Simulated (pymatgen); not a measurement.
# Site occupancy in a powder pattern: Fe for Mn in Mn₂Sb₂O₇

Mn₂Sb₂O₇ (space group Fd3̄m, No. 227), with a = 10.297 Å (computed by DFT). Kinematic patterns for neutrons of 1 Å, with 50 % of the Mn atoms replaced at random by Fe. Each pattern is scaled to its strongest line.

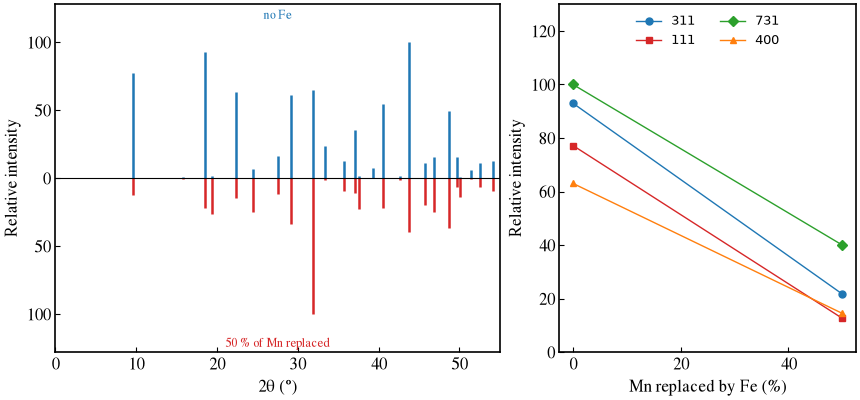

(311) at 18.54° changes most, from 93 % of the strongest line to 22 %. For neutrons Mn has a scattering length of −3.7 fm and Fe one of 9.4 fm, so the site's average goes to 2.9 fm. The cell was kept fixed, so the lines stay where they are; in a real solid solution the lattice constants would change too and shift them.

What the underlying runs cost (pymatgen, neutron powder pattern, Mn2Sb2O7): 2 runs, 2.8 s each, on 1 thread of Arm Neoverse N1, shared host.
